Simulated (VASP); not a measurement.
# Bi2Te3 (Tellurobismuthite): cell size against the level of theory, part 2 of 3

Which functional gives the lattice of Bi2Te3 (Tellurobismuthite) as experiment finds it, and is a dearer one worth its cost? LASPH is on for some levels and off for others; the table marks which. The start is a cell from a database of measured crystal structures.

VASP 6.6.1, plane waves and PAW; the level of theory is named at each step.

So far. Step 2 (Relaxation with PBE): It ends with a largest force of 0.007 eV/Å and a pressure of -0.02 GPa. The volume lies +7.2 % from that of the database's start. The conventional cell has a = 4.447 and c = 31.865 Å.

The database entry behind the starting cell differs from later determinations by our own check (a about 0.25 % long), so it need not match the best structure at ambient conditions.

### Step 3. Relaxation with LDA

This step: LDA; plane waves and PAW (Bi_d, Te) (VASP 6.6.1).

LDA, the lowest rung, knows the local density alone.

INCAR reads:

```
SYSTEM = Bi2Te3
PREC = Accurate
ENCUT = 520
EDIFF = 1E-06
NELM = 100
ISMEAR = -1
SIGMA = 0.05
LREAL = .FALSE.
ALGO = Normal
GGA = CA
NBANDS = 30
LORBIT = 11
LWAVE = .FALSE.
LCHARG = .FALSE.
KPAR = 2
IBRION = 2
NSW = 60
ISIF = 3
EDIFFG = -0.01
```

POSCAR reads:

```
Bi2Te3
1.0
   -2.1975000000      3.8061816496      0.0000000000
    2.1975000000      3.8061816496      0.0000000000
   -2.1975000000     -1.2687272165    -10.1466666667
Bi Te
2 3
Direct
    0.4004600000      0.1990800000      0.7986200000
    0.5995400000      0.8009200000      0.2013800000
    0.0000000000      0.0000000000      0.0000000000
    0.7903000000      0.4194000000      0.6291000000
    0.2097000000      0.5806000000      0.3709000000
```

KPOINTS reads:

```
Automatic mesh
0
Gamma
6 6 6
0 0 0
```

Potentials, in the order of the species: Bi_d and Te (PBE family, release 64).

Launch:

```bash
> mpirun -np 2 vasp_std
```

Output:

```text
[banner, memory and clock lines left out]
running    2 mpi-ranks, on    1 nodes
 distrk:  each k-point on    1 cores,    2 groups
 distr:  one band on    1 cores,    1 groups

 POSCAR found type information on POSCAR BiTe
 POSCAR found :  2 types and       5 ions
|                                                                             |
|               ----> ADVICE to this user running VASP <----                  |
|                                                                             |
|     You enforced a specific xc type in the INCAR file but a different       |
|     [... a line on the potential file left out ...]
|     I HOPE YOU KNOW WHAT YOU ARE DOING!                                     |
|                                                                             |

 LDA part: xc-table for (Slater(with rela. corr.)+CA(PZ))
 , standard interpolation
 POSCAR, INCAR and KPOINTS ok, starting setup
 FFT: planning ... GRIDC
 FFT: planning ... GRID_SOFT
 FFT: planning ... GRID
 WAVECAR not read
 entering main loop
       N       E                     dE             d eps       ncg     rms          rms(c)
DAV:   1     0.436673882983E+03    0.43667E+03   -0.21900E+04  1920   0.155E+03
DAV:   2     0.269674979043E+02   -0.40971E+03   -0.39560E+03  2024   0.393E+02
DAV:   3    -0.198323778535E+02   -0.46800E+02   -0.44584E+02  2458   0.144E+02
DAV:   4    -0.219135235475E+02   -0.20811E+01   -0.20641E+01  2142   0.319E+01
DAV:   5    -0.220221767000E+02   -0.10865E+00   -0.10858E+00  2814   0.738E+00    0.746E+00
DAV:   6    -0.216731806934E+02    0.34900E+00   -0.56879E-01  2406   0.633E+00    0.574E+00
DAV:   7    -0.216687020447E+02    0.44786E-02   -0.25467E-01  2180   0.264E+00    0.115E+00
DAV:   8    -0.216671213644E+02    0.15807E-02   -0.29258E-02  2154   0.102E+00    0.558E-01
DAV:   9    -0.216665239774E+02    0.59739E-03   -0.35196E-03  2292   0.427E-01    0.310E-01
DAV:  10    -0.216665341297E+02   -0.10152E-04   -0.74418E-04  2106   0.177E-01    0.732E-02
DAV:  11    -0.216665319428E+02    0.21869E-05   -0.53434E-05  2350   0.560E-02    0.331E-02
DAV:  12    -0.216665348697E+02   -0.29269E-05   -0.18775E-05  2066   0.191E-02    0.200E-02
DAV:  13    -0.216665344993E+02    0.37045E-06   -0.17678E-06  1560   0.923E-03
   1 F= -.21666534E+02 E0= -.21666296E+02  d E =-.216665E+02
 curvature:   0.00 expect dE= 0.000E+00 dE for cont linesearch  0.000E+00
 trial: gam= 0.00000 g(F)=  0.104E-02 g(S)=  0.741E-01 ort = 0.000E+00 (trialstep = 0.100E+01)
 search vector abs. value=  0.752E-01
 bond charge predicted
       N       E                     dE             d eps       ncg     rms          rms(c)
DAV:   1    -0.225563192844E+02   -0.88978E+00   -0.24649E+01  2428   0.523E+01    0.532E+00
DAV:   2    -0.218267407611E+02    0.72958E+00   -0.15952E+00  2380   0.146E+01    0.207E+00
DAV:   3    -0.216809876811E+02    0.14575E+00   -0.49432E-01  2446   0.749E+00    0.370E-01
DAV:   4    -0.216803902127E+02    0.59747E-03   -0.25601E-02  2874   0.118E+00    0.355E-01
DAV:   5    -0.216805506216E+02   -0.16041E-03   -0.13568E-03  2490   0.279E-01    0.212E-01
DAV:   6    -0.216805914737E+02   -0.40852E-04   -0.62454E-04  2508   0.168E-01    0.380E-02
DAV:   7    -0.216805877810E+02    0.36928E-05   -0.32059E-05  2358   0.478E-02    0.162E-02
DAV:   8    -0.216805881306E+02   -0.34963E-06   -0.51289E-06  1824   0.151E-02
   2 F= -.21680588E+02 E0= -.21680311E+02  d E =-.140536E-01
[... from here on, the cycles between the ionic steps are left out ...]
   3 F= -.21690068E+02 E0= -.21689806E+02  d E =-.235331E-01
   4 F= -.21693177E+02 E0= -.21692922E+02  d E =-.310939E-02
   5 F= -.21693828E+02 E0= -.21693583E+02  d E =-.376072E-02
   6 F= -.21694247E+02 E0= -.21693999E+02  d E =-.417988E-02
   7 F= -.21694248E+02 E0= -.21693999E+02  d E =-.418083E-02
   8 F= -.21694401E+02 E0= -.21694148E+02  d E =-.152328E-03
   9 F= -.21694531E+02 E0= -.21694270E+02  d E =-.283056E-03
  10 F= -.21694577E+02 E0= -.21694315E+02  d E =-.459316E-04
  11 F= -.21694696E+02 E0= -.21694430E+02  d E =-.164609E-03
  12 F= -.21694845E+02 E0= -.21694570E+02  d E =-.313250E-03
  13 F= -.21694784E+02 E0= -.21694493E+02  d E =-.252326E-03
  14 F= -.21694878E+02 E0= -.21694598E+02  d E =-.346342E-03
  15 F= -.21694929E+02 E0= -.21694650E+02  d E =-.508157E-04
  16 F= -.21694995E+02 E0= -.21694720E+02  d E =-.116897E-03
  17 F= -.21695034E+02 E0= -.21694761E+02  d E =-.389109E-04
  18 F= -.21695059E+02 E0= -.21694792E+02  d E =-.640726E-04
 curvature:  -1.08 expect dE=-0.166E-04 dE for cont linesearch -0.156E-06
 ZBRENT: interpolating
 opt :   1.3398  next Energy=   -21.695059 (dE=-0.642E-04)
 bond charge predicted
       N       E                     dE             d eps       ncg     rms          rms(c)
DAV:   1    -0.216950601801E+02   -0.10833E-05   -0.47385E-05  1974   0.443E-02    0.530E-03
DAV:   2    -0.216950596094E+02    0.57066E-06   -0.26359E-06  1548   0.210E-02
  19 F= -.21695060E+02 E0= -.21694792E+02  d E =-.648800E-04
 curvature:  -1.01 expect dE=-0.235E-04 dE for cont linesearch -0.370E-05
 trial: gam= 0.00000 g(F)=  0.104E-04 g(S)=  0.127E-04 ort =-0.243E-04 (trialstep = 0.636E+00)
 search vector abs. value=  0.232E-04
 reached required accuracy - stopping structural energy minimisation
```

Elapsed: 6.6 min, on 2 MPI ranks of Intel Xeon 6975P-C (Granite Rapids), shared host; peak memory 0.68 GiB; 12 min of CPU time.

From OUTCAR (step 3):

```text
The static configuration has the point symmetry D_3d.

 Found     32 irreducible k-points:

   NELECT =      48.0000    total number of electrons

 E-fermi :   6.4316

 k-point     1 :       0.0000    0.0000    0.0000
  band No.  band energies     occupation
    ...
     20       4.5141      2.00000
     21       4.5141      2.00000
     22       5.4207      2.00000
     23       5.4207      2.00000
     24       6.3565      1.63574
     25       6.5030      0.38693
     26       6.8645      0.00035
     27       6.8645      0.00035
     28       8.2583      0.00000
     29       8.4496      0.00000
    ...

 k-point     2 :       0.1667    0.0000    0.0000
  band No.  band energies     occupation
    ...
     20       4.4671      2.00000
     21       4.7839      2.00000
     22       5.1712      2.00000
     23       5.3535      2.00000
     24       5.8115      1.99999
     25       7.4621      0.00000
     26       7.6607      0.00000
     27       7.8163      0.00000
     28       8.3068      0.00000
     29       8.3175      0.00000
    ...

  Total       -0.0063977     -0.0063977     -0.0351985      0.0000000      0.0000000     -0.0000000
  in kB       -0.0624789     -0.0624789     -0.3437451      0.0000000      0.0000000     -0.0000000
  external PRESSURE =      -0.1562343 kB  Pullay stress =       0.0000000 kB

  energy-cutoff  :      520.00
  volume of cell :      164.06
      direct lattice vectors                 reciprocal lattice vectors
    -2.179267979  3.774602863  0.000000000    -0.229434840  0.132464267  0.033426625
     2.179267979  3.774602863  0.000000000     0.229434840  0.132464267 -0.066853250
    -2.179267979 -1.258200954 -9.972090543    -0.000000000  0.000000000 -0.100279876

 POSITION                                       TOTAL-FORCE (eV/Angst)
 -----------------------------------------------------------------------------------
     -2.17927      1.25820     -7.97311         0.000000     -0.000000      0.009616
     -0.00000      5.03280     -1.99898        -0.000000      0.000000     -0.009616
     -0.00000      0.00000     -0.00000         0.000000      0.000000      0.000000
     -2.17927      3.77460     -6.24869        -0.000000     -0.000000      0.003961
      0.00000      2.51640     -3.72340         0.000000      0.000000     -0.003961
 -----------------------------------------------------------------------------------
    total drift:                               -0.000000      0.000000     -0.000000

  FREE ENERGIE OF THE ION-ELECTRON SYSTEM (eV)
  ---------------------------------------------------
  free  energy   TOTEN  =       -21.6950596094 eV

  energy  without entropy=      -21.6945250996  energy(sigma->0) =      -21.69479235

 total charge
# of ion       s       p       d       tot
------------------------------------------
    1        1.593   1.169   9.954  12.716
    2        1.593   1.169   9.954  12.716
    3        1.397   1.970   0.025   3.393
    4        1.417   1.905   0.028   3.350
    5        1.417   1.905   0.028   3.350
--------------------------------------------------
tot          7.418   8.120  19.988  35.526

[... 8 parts as in an earlier step ...]

[... 5 further parts left out ...]
```

The PAW data sets were made with PBE, though LDA sets exist; this is a small mismatch.

Relaxation path:

```csv
step,energy less that of the first step (eV),largest force (eV/Å),pressure (GPa),volume (Å³)
1,0.0000,0.0963,-1.51,169.74
2,-0.0141,0.2607,1.09,162.02
3,-0.0235,0.1596,0.01,164.95
4,-0.0266,0.0827,-0.01,164.64
5,-0.0273,0.0815,-0.02,164.12
6,-0.0277,0.0257,0.02,164.31
7,-0.0277,0.0234,0.02,164.32
8,-0.0279,0.0223,-0.03,164.42
9,-0.0280,0.0220,-0.14,164.67
10,-0.0280,0.0198,-0.15,164.65
11,-0.0282,0.0159,-0.13,164.57
12,-0.0283,0.0123,-0.09,164.41
13,-0.0282,0.0203,-0.01,164.09
14,-0.0283,0.0155,-0.06,164.29
15,-0.0284,0.0166,-0.04,164.22
16,-0.0285,0.0191,0.04,163.99
17,-0.0285,0.0142,0.02,164.01
18,-0.0285,0.0113,-0.01,164.06
19,-0.0285,0.0096,-0.02,164.06
```

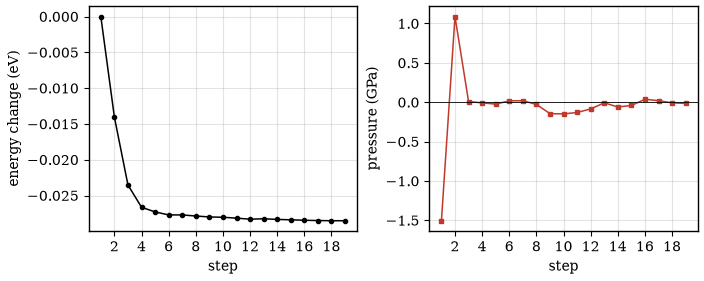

Energy and pressure along the relaxation.

```csv
"conventional cell, symmetrised",before,after,change
a (Å),4.395,4.359,-0.8 %
b (Å),4.395,4.359,-0.8 %
c (Å),30.440,29.916,-1.7 %
volume (Å³/atom),33.95,32.81,-3.3 %
```

The atoms that moved most (Å, as changes of fractional coordinates times the final cell):

```csv
atom,dx,dy,dz,length
Te4,0.000,0.000,0.025,0.025
Te5,0.000,0.000,-0.025,0.025
Bi1,0.000,0.000,-0.009,0.009
Bi2,0.000,0.000,0.009,0.009
```

The relaxed structure:

```cif
data_structure
_symmetry_space_group_name_H-M 'P 1'
_symmetry_Int_Tables_number 1
_cell_length_a 4.3585
_cell_length_b 4.3585
_cell_length_c 10.2847
_cell_angle_alpha 102.233
_cell_angle_beta 90.000
_cell_angle_gamma 60.000
_cell_volume 164.06
loop_
_atom_site_label
_atom_site_type_symbol
_atom_site_fract_x
_atom_site_fract_y
_atom_site_fract_z
_atom_site_occupancy
Bi1 Bi 0.40015 0.19969 0.79954 1
Bi2 Bi 0.59985 0.80031 0.20046 1
Te3 Te 0.00000 0.00000 0.00000 1
Te4 Te 0.79113 0.41775 0.62662 1
Te5 Te 0.20887 0.58225 0.37338 1
```

This step gave:

| Quantity | Value |
| --- | --- |
| free energy (TOTEN) | -21.70 eV |
| energy at zero smearing | -21.69 eV |
| Fermi energy | 6.432 eV |
| pressure | -0.01562 GPa |
| SCF cycles over all ionic steps | 109 |
| gap on the k-mesh | 0.1465 eV |
| least direct gap on the k-mesh | 0.1465 eV |

It ends at 32.81 Å³/atom, -3.3 % from the start, with -0.02 GPa left. The conventional cell has a = 4.359 and c = 29.916 Å.

### Step 4. Relaxation with r2SCAN

This step: r2SCAN; plane waves and PAW (Bi_d, Te) (VASP 6.6.1).

r2SCAN adds the kinetic-energy density, costs more than a GGA and is run with LASPH.

Edit INCAR of step 3 so:

```diff
@@ -9,3 +9,4 @@
 ALGO = Normal
-GGA = CA
+METAGGA = R2SCAN
+LASPH = .TRUE.
 NBANDS = 30
```

POSCAR is that of step 3.

KPOINTS is that of step 3.

Launch:

```bash
> mpirun -np 2 vasp_std
```

Output:

```text
[banner, memory and clock lines left out]
running    2 mpi-ranks, on    1 nodes
[...]
[... a notice as in an earlier step ...]

 LDA part: xc-table for (None), standard interpolation
 POSCAR, INCAR and KPOINTS ok, starting setup
[...]
entering main loop
       N       E                     dE             d eps       ncg     rms          rms(c)
DAV:   1     0.266823877123E+03    0.26682E+03   -0.22554E+04  1920   0.159E+03
DAV:   2    -0.153646232548E+03   -0.42047E+03   -0.40640E+03  2004   0.404E+02
DAV:   3    -0.202213804270E+03   -0.48568E+02   -0.46260E+02  2458   0.149E+02
DAV:   4    -0.204371940527E+03   -0.21581E+01   -0.21395E+01  2210   0.327E+01
[...]
DAV:  12    -0.194525896272E+03   -0.10016E-04   -0.28477E-05  2130   0.355E-02    0.260E-02
DAV:  13    -0.194525905238E+03   -0.89657E-05   -0.20429E-05  1958   0.295E-02    0.140E-02
DAV:  14    -0.194525905431E+03   -0.19324E-06   -0.11963E-06  1334   0.732E-03
   1 F= -.19452591E+03 E0= -.19452588E+03  d E =-.194526E+03
[... from here on, the cycles between the ionic steps are left out ...]
   2 F= -.19454203E+03 E0= -.19454201E+03  d E =-.161234E-01
   3 F= -.19454595E+03 E0= -.19454592E+03  d E =-.200422E-01
   4 F= -.19455391E+03 E0= -.19455388E+03  d E =-.795853E-02
   5 F= -.19456457E+03 E0= -.19456455E+03  d E =-.186243E-01
   6 F= -.19457220E+03 E0= -.19457218E+03  d E =-.762424E-02
   7 F= -.19458800E+03 E0= -.19458799E+03  d E =-.234261E-01
   8 F= -.19459242E+03 E0= -.19459242E+03  d E =-.278511E-01
   9 F= -.19459465E+03 E0= -.19459464E+03  d E =-.300747E-01
  10 F= -.19459894E+03 E0= -.19459894E+03  d E =-.429220E-02
  11 F= -.19459966E+03 E0= -.19459966E+03  d E =-.501781E-02
  12 F= -.19459992E+03 E0= -.19459991E+03  d E =-.251919E-03
  13 F= -.19460026E+03 E0= -.19460026E+03  d E =-.594605E-03
  14 F= -.19460026E+03 E0= -.19460026E+03  d E =-.594624E-03
  15 F= -.19460027E+03 E0= -.19460027E+03  d E =-.143152E-04
 trial-energy change:   -0.000014  1 .order   -0.000033   -0.000102    0.000035
 step:   0.4379(harm=  0.6090)  dis= 0.00018  next Energy=  -194.600283 (dE=-0.243E-04)
 reached required accuracy - stopping structural energy minimisation
```

Run time: 27 min. Hardware: 2 MPI ranks; peak memory 0.85 GiB.

From OUTCAR (step 4):

```text
  Total       -0.0422532     -0.0422532     -0.0128599      0.0000000      0.0000000      0.0000000
  in kB       -0.3732116     -0.3732116     -0.1135885      0.0000000      0.0000000      0.0000000
  external PRESSURE =      -0.2866706 kB  Pullay stress =       0.0000000 kB

 POSITION                                       TOTAL-FORCE (eV/Angst)
 -----------------------------------------------------------------------------------
     -2.20910      1.27543     -8.67779         0.000000      0.000000     -0.009387
     -0.00000      5.10170     -2.05204        -0.000000     -0.000000      0.009387
     -0.00000      0.00000     -0.00000        -0.000000      0.000000      0.000000
     -2.20910      3.82628     -6.96683         0.000000      0.000000     -0.007047
     -0.00000      2.55085     -3.76299        -0.000000     -0.000000      0.007047
 -----------------------------------------------------------------------------------
    total drift:                                0.000000      0.000000      0.000000

  FREE ENERGIE OF THE ION-ELECTRON SYSTEM (eV)
  ---------------------------------------------------
  free  energy   TOTEN  =      -194.6002733339 eV

  energy  without entropy=     -194.6002680760  energy(sigma->0) =     -194.60027070

[... 2 parts as in an earlier step ...]

[... 2 further parts left out ...]
[key lines of the parts left out:]
E-fermi :   5.4182
```

The bonds form layers, held to each other by dispersion, which r2SCAN holds only at short range, so the spacing between them may come out too wide. The PAW data sets were made with PBE, which is usual practice but a small mismatch for other functionals.

Step by step:

```csv
step,energy less that of the first step (eV),largest force (eV/Å),pressure (GPa),volume (Å³)
1,0.0000,0.1622,1.32,169.74
2,-0.0161,0.3720,-0.69,176.68
3,-0.0200,0.3084,-0.10,174.49
4,-0.0280,0.2348,-0.08,175.00
5,-0.0387,0.2668,0.04,176.53
6,-0.0463,0.2228,-0.07,177.24
7,-0.0621,0.0912,-0.32,179.36
8,-0.0665,0.1877,-0.68,183.60
9,-0.0687,0.1412,-0.57,182.06
10,-0.0730,0.0783,-0.19,181.25
11,-0.0738,0.0623,0.03,180.77
12,-0.0740,0.0435,0.04,180.85
13,-0.0744,0.0072,0.06,181.09
14,-0.0744,0.0113,0.05,181.12
15,-0.0744,0.0094,-0.03,181.39
```

```csv
"conventional cell, symmetrised",before,after,change
a (Å),4.395,4.418,+0.5 %
b (Å),4.395,4.418,+0.5 %
c (Å),30.440,32.189,+5.7 %
volume (Å³/atom),33.95,36.28,+6.9 %
```

The atoms that moved most (Å, as changes of fractional coordinates times the final cell):

```csv
atom,dx,dy,dz,length
Te5,0.000,0.000,0.217,0.217
Te4,0.000,0.000,-0.217,0.217
Bi2,0.000,0.000,0.109,0.109
Bi1,0.000,0.000,-0.109,0.109
```

The relaxed structure:

```xyz
5
Lattice="-2.2091 3.8263 0.0000 2.2091 3.8263 0.0000 -2.2091 -1.2754 -10.7298" Properties=species:S:1:pos:R:3 pbc="T T T"
Bi   -2.2091    1.2754   -8.6778
Bi    0.0000    5.1017   -2.0520
Te    0.0000    0.0000    0.0000
Te   -2.2091    3.8263   -6.9668
Te    0.0000    2.5509   -3.7630
```

It ends at 36.28 Å³/atom, +6.9 % from the start, with -0.03 GPa left. The conventional cell has a = 4.418 and c = 32.189 Å.

[end of part 2 of 3]

[Lines on the potential files, build, host, timing and source positions are cut from VASP's logs without a mark.]

[Logs are printed without paths, hosts, clocks, repeated set-up lines and the standing remarks that a program may print on its own settings, such as how far it seeks lower states.]

[Hosts, paths, dates, database ids (printed as entryN), source tags and the programs' standing remarks are cut or masked in the printed files.]

[A measured line is paired with the nearest computed mode of its activity, which favours agreement.]

[In band tables of VASP the shares of atoms and orbitals are scaled to a sum of 1 inside the atoms' spheres.]
